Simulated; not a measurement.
## Single-point calculation of CHS₂ (charge −1)

System: CHS₂, charge −1, SMILES S=C[S-].
Method: RKS r2SCAN-D4/def2-TZVPPD.

The geometry is a minimum found at another level. The geometry comes from this level: PBE0-D4/def2-TZVPD.

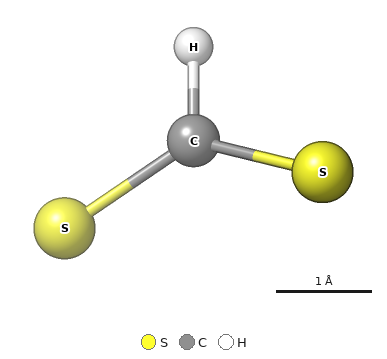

The structure (ball-and-stick view, seen at a tilt). Bond lengths as drawn: C–H 1.10 Å and C–S 1.67 Å.

### Key numbers

```csv
quantity,value
outcome,converged
total energy,−22724.4805 eV
mean-field energy,−22724.4577 eV
dispersion energy,−0.0228 eV
SCF solution under orbital rotations,stable
hardware,"2 threads of Intel Xeon @ 2.50GHz, 11 GiB of memory available, shared host"
wall time,3.3 s (CPU time 6 s)
peak memory,0.2 GiB
```

### Input file
```yaml
crystal:
  periodic: [false, false, false]
  atoms:
    - {symbol: S, position_ang: [1.461233, -0.519882, -0.541495]}
    - {symbol: C, position_ang: [-0.013360, -0.021453, 0.069723]}
    - {symbol: S, position_ang: [-1.237130, 0.879742, -0.627896]}
    - {symbol: H, position_ang: [-0.210733, -0.338407, 1.099669]}
basis:
  gaussian: {orbitals: "def2-TZVPPD.json"}
total_charge: -1
hamiltonian: {xc: r2scan, dispersion: d4}
```

Run as:
```bash
dft run in.yaml --threads 2 --pin off --events-out ev --progress --plain --max-ram 4352MiB
```

### Output
```
Functional definition: r2SCAN
  name "r2SCAN"
  cite "Furness, Kaplan, Ning, Perdew & Sun, J. Phys. Chem. Lett. 11, 8208 (2020) doi:10.1021/acs.jpclett.0c02405"
  cite "Furness, Kaplan, Ning, Perdew & Sun, J. Phys. Chem. Lett. 11, 9248 (2020) doi:10.1021/acs.jpclett.0c03077"
  parent r2scan
  parameter k0 = 0.174
  parameter k1 = 0.065
  parameter a1 = 4.9479
  exchange = r2scan_x(k0 = k0, k1 = k1, a1 = a1)
  correlation = r2scan_c
869 factors; their error is unknown
mean field evaluation 1: about -22724.0327 eV, gradient 1.4e1 eV
mean field evaluation 2: about -22722.6490 eV, gradient 2.6e1 eV
mean field evaluation 4: about -22724.4846 eV, gradient 6.7e-1 eV
mean field evaluation 8: about -22724.4577 eV, gradient 3.1e-2 eV
mean field evaluation 16: about -22724.4577 eV, gradient 3.7e-5 eV
mean field -22724.45772707 eV, -835.1084182793 hartree, gradient 3.7e-5 eV, S^2 0.000000; 0 other end points of the search recorded, 0 dependent functions left out
reference -22724.45774553 eV, -835.1084189575 hartree; 20, 20 occupied and 136, 136 virtual orbitals, 869 factors
Total energy: -22724.48049934 eV, -835.1092551445 hartree
```
